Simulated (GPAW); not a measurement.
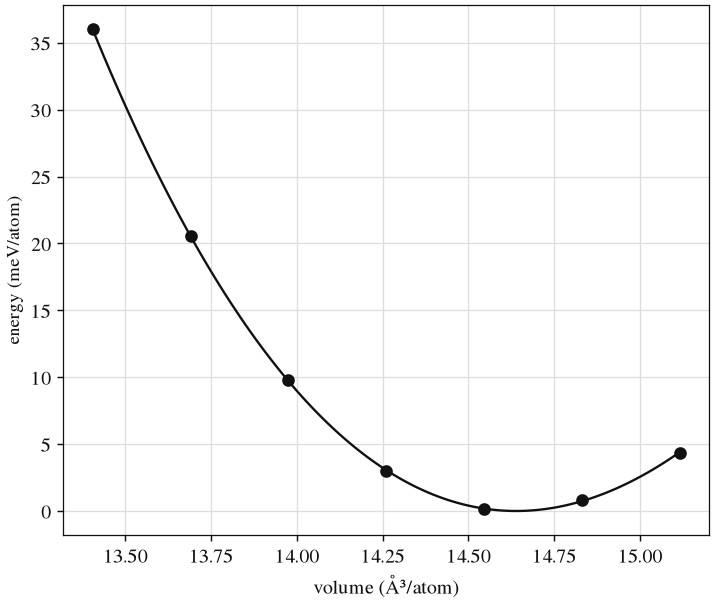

How it was computed, with GPAW 26.7.0: PAW DFT in plane waves, on a grid or in atomic orbitals, no spin polarisation; energies at scaled volumes of the given cell, shape and fractions fixed, counted from the fit's minimum, third-order Birch-Murnaghan fit. Level: HSE06.

k mesh 3×3×3; occupations Fermi–Dirac; smearing width 0.05 eV; potentials GPAW PAW data sets (gpaw data 1.2.1); wave cutoff 600 eV; program settings basis pw.

Cell as given: a = 3.429 Å, b = 3.429 Å, c = 3.429 Å, α = 60.00°, β = 60.00°, γ = 60.00°; 2 atoms.

Figure. Energy against volume for BeS, space group F-43m (No. 216).

A third-order Birch–Murnaghan fit gives V0 = 14.64 Å³/atom, B0 = 95.7 GPa and B′ = 4.0. The energy is 36.01 meV/atom at volume 13.40 Å³/atom and 4.37 meV/atom at 15.12 Å³/atom; the lowest computed point is at volume 14.55 Å³/atom (0.15 meV/atom), and no other minimum shows.

Limits of the calculation: coarse k mesh.

Input of the run:
```
from ase.eos import EquationOfState
from ase.io import Trajectory, read
from ase.units import GPa
from gpaw import GPAW, PW

atoms = read('BeS.cif')

traj = Trajectory('eos.traj', 'w')
volumes, energies = [], []
for x in [0.94, 0.96, 0.98, 1.0, 1.02, 1.04, 1.06]:
    a = atoms.copy()
    a.set_cell(atoms.cell * x**(1 / 3), scale_atoms=True)
    calc = GPAW(mode=PW(600),
                xc='HSE06',
                kpts={'size': (3, 3, 3), 'gamma': True},
                occupations={'name': 'fermi-dirac', 'width': 0.05},
                nbands=9,
                convergence={'density': 1e-05, 'energy': 1e-05},
                maxiter=60,
                txt=f'eos-{x:.2f}.txt')
    a.calc = calc
    energies.append(a.get_potential_energy(force_consistent=True))
    volumes.append(a.get_volume())
    calc.write(f'eos-{x:.2f}.gpw')
    traj.write(a)
    print(f'{x:.2f} {volumes[-1]:10.4f} A^3 {energies[-1]:14.6f} eV', flush=True)

v0, e0, B = EquationOfState(volumes, energies, eos='birchmurnaghan').fit()
print(f'V0 = {v0:.4f} A^3, E0 = {e0:.6f} eV, B0 = {B / GPa:.2f} GPa')
```

Launched with:
```bash
OMP_NUM_THREADS=1 python run.py
```

Timing: the HSE06 equation of state behind this (2 atoms in its input) took 12 min of wall time on one thread of Arm Neoverse V1. The host was shared, so the time is rough.
